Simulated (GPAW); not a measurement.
# Near-edge structure at the In K edge of InHO2 (Pnnm), part 2 of 2

Aim: the near-edge shape at the In K edge of InHO2 (Pnnm), and what the core hole does to it.

GPAW 26.7.0; X-ray absorption from dipole matrix elements to empty bands, plane-wave PAW LDA.

So far. Step 2 (The field without a hole): The mesh shows a gap of 1.90 eV, so the hole is first treated in a charged cell, without the excited electron. Step 3 (Spectrum without a core hole, In atom 1): Main maxima below 30 eV (height): 10.6 eV (1.55). A K edge sees empty p states on the absorber.

## (5) Spectrum with FCH, In atom 1

The holes are 5.6 Å apart. In GPAW the data set carries the hole's charge, so charge=0 means a charged cell and charge=-1 a neutral one. The excited electron is left out and a uniform background balances the charge. After the field has converged, empty bands are computed with the density fixed and the dipole matrix elements are summed.

xas.py reads:

```python
import numpy as np
from ase import Atoms
from ase.parallel import parprint, paropen
from gpaw import GPAW, PW, FermiDirac, Mixer, MixerDif, setup_paths
from gpaw.test import gen
setup_paths.insert(0, '.')
gen('In', name='fch1s', xcname='LDA', corehole=(1, 0, 1), write_xml=True)
from gpaw.mpi import world
world.barrier()

atoms = Atoms('In4O8H4',
    cell=[[-4.52393272, 0, -3.28850539],
     [4.52393272, 0, -3.28850539],
     [0, -5.28057867, -3.28850539]],
    scaled_positions=[[0, 0, 0],
     [0.5, 0.5, 0],
     [0.75, 0.25, 0.5],
     [0.25, 0.75, 0.5],
     [0.92548772, 0.70514365, 0.36936863],
     [0.42548772, 0.20514365, 0.36936863],
     [0.07451228, 0.29485635, 0.63063137],
     [0.57451228, 0.79485635, 0.63063137],
     [0.45514365, 0.17548772, 0.86936863],
     [0.95514365, 0.67548772, 0.86936863],
     [0.04485635, 0.32451228, 0.13063137],
     [0.54485635, 0.82451228, 0.13063137],
     [0.25, 0.25, 0.5],
     [0.75, 0.75, 0.5],
     [0.5, 0, 0],
     [0, 0.5, 0]],
    pbc=True)
atoms.calc = calc = GPAW(legacy_gpaw=True, mode=PW(500, force_complex_dtype=True), xc='LDA', setups={0: 'fch1s'},
    kpts={'size': (4, 4, 4), 'gamma': True}, occupations=FermiDirac(0.02),
    charge=0, mixer=Mixer(0.1, 5, 50), maxiter=150,
    convergence={'density': 0.0001, 'eigenstates': 1e-6}, txt='scf.txt')
energy = atoms.get_potential_energy() + calc.get_reference_energy()
ef = calc.get_fermi_level()
out = dict(energy=energy, fermi=ef, forces=atoms.get_forces().tolist())
parprint(f'all-electron energy {energy:.4f} eV, Fermi level {ef:.4f} eV')
ev = np.array([[calc.get_eigenvalues(k, s) for k in range(len(calc.get_ibz_k_points()))] for s in range(calc.get_number_of_spins())])
out['homo'], out['lumo'], out['counts'] = ev[ev < ef].max(), ev[ev > ef].min(), sorted(set((ev < ef).sum((0, 2)).tolist()))
out['filled'] = (ev[:, 0] < ef).sum(1).tolist()

from ase.units import Ha
from gpaw.xas import dipole_matrix_elements
nb = int(calc.get_number_of_electrons() / 2) + 96
top, nb = nb, nb + 8 + nb // 12
nscf = calc.fixed_density(kpts={'size': (4, 4, 4), 'gamma': True}, nbands=nb,
    convergence={'bands': top, 'eigenstates': 5e-3}, maxiter=60, txt='nscf.txt')
cell = atoms.cell.array
ops = [cell.T @ U.T @ np.linalg.inv(cell.T) for U in nscf.wfs.kd.symmetry.op_scc]
filled = [52]  # bands filled in the ground state, by spin
E = np.arange(-6, 34, 0.1)
fwhm = np.interp(E, [4, 25], [7.91, 7.91])
Y, X, zero, highest = 0, 0, 1e9, 1e9
for spin in range(nscf.get_number_of_spins()):
    wfs = nscf.wfs
    mine = wfs.bd.get_slice()  # this rank's bands
    A = dipole_matrix_elements(wfs.setups[0])
    eps = np.zeros((wfs.kd.nibzkpts, nb))
    d = np.zeros((3, A.shape[1], wfs.kd.nibzkpts, nb), complex)
    for kpt in wfs.kpt_u:
        if kpt.s == spin and 0 in kpt.P_ani:
            eps[kpt.k, mine] = kpt.eps_n * Ha
            d[:, :, kpt.k, mine] = (kpt.weight * wfs.nspins / 2) ** 0.5 * np.inner(A, kpt.P_ani[0])
    world.sum(eps)
    world.sum(d)
    T = np.einsum('amkn,bmkn->abkn', d, d.conj()).real
    T = sum(np.einsum('ai,ijkn,bj->abkn', R, T, R) for R in ops) / len(ops)
    empty = np.ones_like(eps, bool) & (np.arange(nb) >= filled[spin])
    zero, highest = min(zero, eps[empty].min()), min(highest, eps[:, top - 1].min())
    lines = [(eps, T, empty)] if spin == 0 else lines + [(eps, T, empty)]
for eps, T, empty in lines:
    f = np.einsum('aakn->akn', T).reshape(3, -1)
    x = eps.ravel() - zero
    w = np.interp(x, E, fwhm) / 2.35482
    g = np.exp(-0.5 * ((E[:, None] - x) / w) ** 2) / (w * (2 * np.pi) ** 0.5)
    Y = Y + (f * empty.ravel()) @ g.T
    X = X + (f * ~empty.ravel()) @ g.T
out.update(E=E.round(2).tolist(), xas=Y.tolist(), xes=X.tolist(), zero=zero, valid=highest - zero, nk=len(eps), nb=nb)
for i in range(0, len(E), 10):
    parprint(f'{E[i]:7.2f}', *(f'{v:10.3e}' for v in Y[:, i]))
import json
with paropen('out.json', 'w') as f:
    json.dump(out, f)
```

Run with:

```sh
$ OMP_NUM_THREADS=1 mpirun -n 4 gpaw python xas.py
```

Numbers of over 12 decimals in the logs are rounded to 6 here.

Log:

```text
Input parameters:
  convergence: {density: 0.0001,
                eigenstates: 1e-06}
  kpts: {gamma: True,
         size: (4, 4, 4)}
  maxiter: 150
  mixer: {backend: pulay,
          beta: 0.1,
          method: separate,
          nmaxold: 5,
          weight: 50}
  mode: {ecut: 500.0,
         force_complex_dtype: True,
         name: pw}
  occupations: {fixmagmom: False,
                name: fermi-dirac,
                width: 0.02}
  setups: {0: fch1s}

Initialize ...

[... PAW data sets ...]

Reference energy: -627607.555602  # eV

Spin-paired calculation

[... convergence settings ...]
Symmetries present (total): 4
  [... symmetry matrices ...]

64 k-points: 4 x 4 x 4 Monkhorst-Pack grid + [1/8,1/8,1/8]
24 k-points in the irreducible part of the Brillouin zone
       k-points in crystal coordinates                weights
   0:     0.00000000    0.00000000    0.00000000          1/64
   1:     0.00000000    0.00000000    0.25000000          2/64
   2:     0.00000000    0.00000000    0.50000000          1/64
   3:     0.25000000   -0.25000000   -0.25000000          2/64
   4:     0.25000000   -0.25000000    0.00000000          2/64
   5:     0.25000000   -0.25000000    0.25000000          2/64
   6:     0.25000000   -0.25000000    0.50000000          2/64
   7:     0.25000000    0.00000000   -0.25000000          4/64
   8:     0.25000000    0.00000000    0.00000000          4/64
   9:     0.25000000    0.00000000    0.25000000          4/64
          ...
  23:     0.50000000    0.50000000    0.50000000          1/64

Wave functions: Plane wave expansion
  Cutoff energy: 500.000 eV
  Number of coefficients (min, max): 3964, 4006
  Pulay-stress correction: 0.000000 eV/Ang^3 (de/decut=0.000000)
  Using FFTW library
  Wavefunction extrapolation:
    Improved wavefunction reuse through dual PAW basis

Occupation numbers: Fermi-Dirac:
  width: 0.0200  # eV

Eigensolver
   Davidson(niter=2)

Densities:
  Coarse grid: 35*35*35 grid
  Fine grid: 70*70*70 grid
  Total Charge: 1.000000

Density mixing:
  Method: separate
  Backend: pulay
  Linear mixing parameter: 0.1
  old densities: 5
  Width of damping distribution: 1.1
  Damping of long wavelength oscillations: 50

[... Hamiltonian set-up ...]
Number of atoms: 16
Number of atomic orbitals: 72
Number of bands in calculation: 67
Number of valence electrons: 104
Bands to converge: occupied

... initialized

Initializing position-dependent things.

Density initialized from atomic densities
Creating initial wave functions:
  67 bands from LCAO basis set

               In

          H       O  H

               In
            O H
                O O
        In         In
          O
            O H
                O

          O

Atomic positions and initial magnetic moments

Positions:
   0 In     0.000000    0.000000    0.000000    ( 0.0000,  0.0000,  0.0000)
   1 In     0.000000    0.000000   -3.288505    ( 0.0000,  0.0000,  0.0000)
   2 In    -2.261966   -2.640289   -4.932758    ( 0.0000,  0.0000,  0.0000)
   3 In     2.261966   -2.640289   -4.932758    ( 0.0000,  0.0000,  0.0000)
   4 O     -0.996822   -1.950480   -6.577011    ( 0.0000,  0.0000,  0.0000)
   5 O     -0.996822   -1.950480   -3.288505    ( 0.0000,  0.0000,  0.0000)
   6 O      0.996822   -3.330099   -3.288505    ( 0.0000,  0.0000,  0.0000)
[...]
13 H      0.000000   -2.640289   -6.577011    ( 0.0000,  0.0000,  0.0000)
  14 H     -2.261966    0.000000   -1.644253    ( 0.0000,  0.0000,  0.0000)
  15 H      2.261966    0.000000   -1.644253    ( 0.0000,  0.0000,  0.0000)

Unit cell:
           periodic     x           y           z      points  spacing
  1. axis:    yes   -4.523933    0.000000   -3.288505    35     0.1357
  2. axis:    yes    4.523933    0.000000   -3.288505    35     0.1357
  3. axis:    yes    0.000000   -5.280579   -3.288505    35     0.1509

[...]
iter:  10  -110.839494c  -6.11c -3.42
iter:  11  -110.839475c  -5.88  -3.60
iter:  12  -110.839518c  -5.66  -3.89
iter:  13  -110.839469c  -6.07c -3.75
iter:  14  -110.839466c  -7.37c -4.09c

Converged after 14 iterations.

Dipole moment: (-0.000000, 0.000000, 0.000000) |e|*Ang

Energy contributions relative to reference atoms: (reference = -627607.555602)

Kinetic:        +95.853844
Potential:     -106.669698
External:        +0.000000
XC:            -100.086901
Entropy (-ST):   -0.000000
Local:           +0.063289
SIC:             +0.000000
--------------------------
Free energy:   -110.839466
Extrapolated:  -110.839466

Showing only first 2 kpts
 Kpt  Band  Eigenvalues  Occupancy
  0    50      4.27606    2.00000
  0    51      4.59960    2.00000
  0    52      5.94581    0.00000
  0    53      9.39327    0.00000

  1    50      4.25320    2.00000
  1    51      4.59182    2.00000
  1    52      6.98883    0.00000
[...]
Fermi level: 5.11895

Gap: 1.346 eV
Transition (v -> c):
  (s=0, k=0, n=51, [0.00, 0.00, 0.00]) -> (s=0, k=0, n=52, [0.00, 0.00, 0.00])
No difference between direct/indirect transitions

Forces in eV/Ang:
  0 In    0.00000    0.00000    0.00000
  1 In    0.00000    0.00000    0.00000
  2 In    0.00000    0.00000    0.61285
  3 In    0.00000    0.00000   -0.61285
  4 O     0.08541    1.23789    0.00000
  5 O     0.02869    0.04034    0.00000
  6 O    -0.08541   -1.23789    0.00000
[...]
13 H     0.45617   -0.33317    0.00000
 14 H     0.00000    0.00000    0.00000
 15 H     0.00000    0.00000    0.00000
Scalar-relativistic atomic LDA calculation for In (Indium, Z=49)
Core hole in 1s state (1s occupation: 1.0)
750 radial gridpoints.
|------------------------------------------------|
|------------------------------------------------|
[... the atom generator's iteration count ...]

Energy contributions:
-------------------------
Kinetic:    +5011.498431
XC:          -139.186330
Potential:  -9717.082001
-------------------------
Total:      -4844.769900

state      eigenvalue         ekin         rmax
-----------------------------------------------
1s^1.0 : -1041.429737  1307.814509        0.019
2s^2.0 :  -158.894443   276.621694        0.107
2p^6.0 :  -144.457712   265.266805        0.085
3s^2.0 :   -30.906173    78.936934        0.310
3p^6.0 :   -25.920716    73.967952        0.302
3d^10.0:   -17.751812    67.653522        0.251
4s^2.0 :    -5.129466    21.303129        0.750
4p^6.0 :    -3.583045    18.210022        0.788
4d^10.0:    -1.255654    12.089910        0.885
5s^2.0 :    -0.660150     2.990870        1.992
5p^1.0 :    -0.387573     1.875673        2.413
-----------------------------------------------
(units: Bohr and Hartree)

Generating PAW setup
Kinetic energy of the core from tauc = 5003.343445099523
Cutoffs:
rc(s)=2.240
rc(p)=2.350
rc(d)=2.170
rc(vbar)=2.230
rc(comp)=2.150
rc(nct)=2.350

Kinetic energy of the core states: 4882.741918
Charge: 1.0
Core electrons: 35.0
Valence electrons: 13.0
Pseudo-core charge: 0.399899
Shape function alpha=2.163
Pseudo-electron charge 6.108974
state    eigenvalue         norm
--------------------------------
5s(2) :    -0.660150     1.151852
*s    :     0.339850
5p(1) :    -0.387573     1.028477
*p    :     0.612427
4d(10):    -1.255654     0.237689
*d    :    -0.255654
--------------------------------

Diagonalizing with gridspacing h=0.050

state   all-electron     PAW
-------------------------------
5s:      -0.660150    -0.661222
5p:      -0.387573    -0.389203
4d:      -1.255654    -1.256519
*f:                   -0.025681
-------------------------------
<dir> UserWarning: Initial realspace grid (30,30,35) inconsistent with symmetries.
  warnings.warn(
<dir> UserWarning: Using symmetrized grid: (35,35,35).

  warnings.warn('Using symmetrized grid: ({},{},{}).\n'.format(*N_c))
<dir> UserWarning: Initial realspace grid (30,30,35) inconsistent with symmetries.
  warnings.warn(
<dir> UserWarning: Initial realspace grid (30,30,35) inconsistent with symmetries.
  warnings.warn(
<dir> UserWarning: Initial realspace grid (30,30,35) inconsistent with symmetries.
  warnings.warn(
<dir> UserWarning: Using symmetrized grid: (35,35,35).

  warnings.warn('Using symmetrized grid: ({},{},{}).\n'.format(*N_c))
<dir> UserWarning: Using symmetrized grid: (35,35,35).

  warnings.warn('Using symmetrized grid: ({},{},{}).\n'.format(*N_c))
<dir> UserWarning: Using symmetrized grid: (35,35,35).

  warnings.warn('Using symmetrized grid: ({},{},{}).\n'.format(*N_c))
all-electron energy -627718.3951 eV, Fermi level 5.1189 eV
[...]
31.00  1.251e-08  1.161e-08  1.121e-08
  32.00  1.276e-08  1.200e-08  1.122e-08
  33.00  1.303e-08  1.241e-08  1.120e-08
```

Wall time 1.7 min (4 MPI ranks of Intel Xeon Platinum 8488C (Sapphire Rapids), shared host); peak memory 0.47 GiB; 6.7 min of CPU time.

The In K spectrum, In atom 1, full core hole (charged cell) (energy from the lowest empty level; intensity scaled to a mean of 1 over the first 20 eV; polarised curves are means over the symmetry-equivalent atoms):

| E (eV) | isotropic | ε ∥ x | ε ∥ y | ε ∥ z |
| --- | --- | --- | --- | --- |
| -2.0 | 0.06 | 0.08 | 0.06 | 0.04 |
| -0.5 | 0.15 | 0.19 | 0.16 | 0.11 |
| 1.0 | 0.33 | 0.39 | 0.34 | 0.26 |
| 2.5 | 0.60 | 0.69 | 0.62 | 0.50 |
| 4.0 | 0.95 | 1.03 | 0.97 | 0.84 |
| 5.5 | 1.28 | 1.31 | 1.31 | 1.22 |
| 7.0 | 1.51 | 1.48 | 1.52 | 1.54 |
| 8.5 | 1.58 | 1.48 | 1.55 | 1.70 |
| 10.0 | 1.48 | 1.37 | 1.42 | 1.65 |
| 11.5 | 1.29 | 1.20 | 1.23 | 1.43 |
| 13.0 | 1.07 | 1.02 | 1.05 | 1.14 |
| 14.5 | 0.89 | 0.87 | 0.93 | 0.88 |
| 16.0 | 0.77 | 0.76 | 0.84 | 0.71 |
| 17.5 | 0.70 | 0.70 | 0.77 | 0.64 |
| 19.0 | 0.66 | 0.66 | 0.70 | 0.63 |
| 20.5 | 0.64 | 0.64 | 0.64 | 0.64 |
| 22.0 | 0.62 | 0.63 | 0.59 | 0.64 |
| 23.5 | 0.59 | 0.62 | 0.54 | 0.62 |
| 25.0 | 0.57 | 0.61 | 0.52 | 0.58 |
| 26.5 | 0.54 | 0.58 | 0.50 | 0.55 |
| 28.0 | 0.52 | 0.56 | 0.49 | 0.52 |
| 29.5 | 0.52 | 0.55 | 0.50 | 0.50 |
| 31.0 | 0.52 | 0.56 | 0.52 | 0.50 |

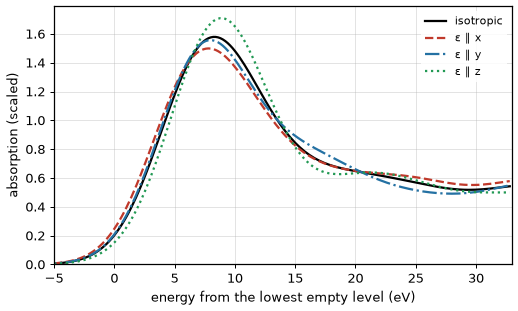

The In K edge, In atom 1, full core hole (charged cell): main maxima at 8.4 eV.

Main maxima below 30 eV (height): 8.4 eV (1.58). 

## (6) What the core hole does

Both curves are counted from their own zero, so only the shift of weight within the empty states shows.

| E (eV) | no hole | FCH |
| --- | --- | --- |
| -2.0 | 0.03 | 0.06 |
| -1.0 | 0.06 | 0.12 |
| 0.0 | 0.10 | 0.20 |
| 1.0 | 0.17 | 0.33 |
| 2.0 | 0.27 | 0.50 |
| 3.0 | 0.41 | 0.71 |
| 4.0 | 0.57 | 0.95 |
| 5.0 | 0.77 | 1.18 |
| 6.0 | 0.98 | 1.37 |
| 7.0 | 1.18 | 1.51 |
| 8.0 | 1.35 | 1.58 |
| 9.0 | 1.48 | 1.56 |
| 10.0 | 1.54 | 1.48 |
| 11.0 | 1.55 | 1.36 |
| 12.0 | 1.49 | 1.21 |
| 13.0 | 1.40 | 1.07 |
| 14.0 | 1.28 | 0.94 |
| 15.0 | 1.17 | 0.84 |
| 16.0 | 1.06 | 0.77 |
| 17.0 | 0.97 | 0.72 |
| 18.0 | 0.91 | 0.69 |
| 19.0 | 0.86 | 0.66 |
| 20.0 | 0.82 | 0.65 |
| 21.0 | 0.79 | 0.63 |
| 22.0 | 0.77 | 0.62 |
| 23.0 | 0.75 | 0.60 |
| 24.0 | 0.73 | 0.59 |
| 25.0 | 0.72 | 0.57 |
| 26.0 | 0.70 | 0.55 |
| 27.0 | 0.68 | 0.54 |
| 28.0 | 0.66 | 0.52 |
| 29.0 | 0.64 | 0.52 |
| 30.0 | 0.62 | 0.52 |
| 31.0 | 0.60 | 0.52 |
| 32.0 | 0.59 | 0.53 |

With each curve scaled to its own mean, the area from −2 to 6 eV with the hole is 4.7 against 2.8, and the centre of weight from −1 to 20 eV moves by -1.3 eV, while the pattern of peaks shifts by -2.2 eV: the hole pulls the absorber's empty states down.

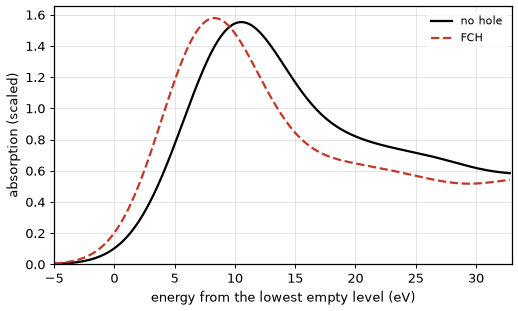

The In K edge with and without the core hole, each from its own zero; the highest intensity below 24 eV lies at 8.4 eV with the hole.

## (7) Summary of results

```json
{
 "absorber and edge": "In K, atom 1 of the ground-state input (counted from 1)",
 "surroundings": "6 O at 2.19 Å (octahedral, site symmetry 2/m)",
 "highest intensity below 24 eV": "8.4 eV above the zero, height 1.58"
}
```

In words: The In K edge of atom 1, with 6 O at 2.19 Å (octahedral, site symmetry 2/m), has its highest intensity of the first 24 eV at 8.4 eV above the zero, 1.6 times the mean level of the first 20 eV (Gaussian full width 7.91 eV). With each curve scaled to its own mean, the area from −2 to 6 eV with the hole is 4.7 against 2.8, and the centre of weight from −1 to 20 eV moves by -1.3 eV, while the pattern of peaks shifts by -2.2 eV: the hole pulls the absorber's empty states down. At the In K edge of atom 1 polarisation matters most near 10.0 eV, where the curves differ by 0.3 on this scale. The script folds with a Gaussian, whereas the core hole's own line is a Lorentzian, so the onset is too steep and the first peak too high. The holes are only 5.6 Å apart, so the shape is probably not converged with cell size; no larger cell was run here. The structure is a computed Materials Project entry and may be a hypothetical form.

[Banner, clock and machine lines of the logs are left out without a mark of their own.]

[Logs are printed without paths, hosts, clocks, repeated set-up lines and the standing remarks that a program may print on its own settings, such as how far it seeks lower states.]

[Hosts, paths, dates, database ids (printed as entryN), source tags and the programs' standing remarks are cut or masked in the printed files.]

[Lists of maxima count a maximum above −3 eV only where it reaches 4 % of the highest in the window and stands out from its surroundings by 2 % of it (1.5 % where it reaches 55 %); shoulders and weaker maxima are passed over, and of the rest the first, up to two pre-edge ones and the few strongest are named.]
